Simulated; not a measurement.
# CaMnBi₂: which moments are parallel?

CaMnBi₂, tetragonal, space group P4/nmm (No. 129). Collinear spins, PBEsol. Red arrows stand for moments up, blue ones for moments down; the arrows' direction in space is only a way to draw them. Other atoms are drawn small. Thin lines mark a cell that repeats in the calculation.

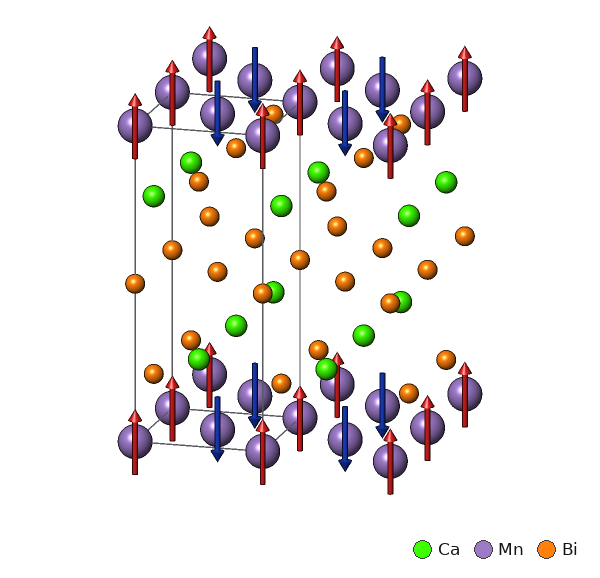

The Mn atoms carry 3.91 μB each, as the program attributes them to the atoms. Counted once each, as many moments point up as down, so the order is antiferromagnetic; the picture shows some atoms more than once. Seen from any one Mn atom, all four Mn at 3.18 Å are antiparallel; all four Mn at 4.50 Å are parallel; all four Mn at 6.36 Å are parallel. Whether this order is the lowest in energy takes runs of other orders to tell.

Measured cost: 6.2 min on 4 threads of Intel Xeon 6975P-C (Granite Rapids), shared host (SCF and magnetic anisotropy, from a saved state, PBEsol, spin-polarised, CaMnBi2, 8 atoms, k-mesh 10×10×4, cutoff 420 eV). The earlier runs whose files it reads are not counted.
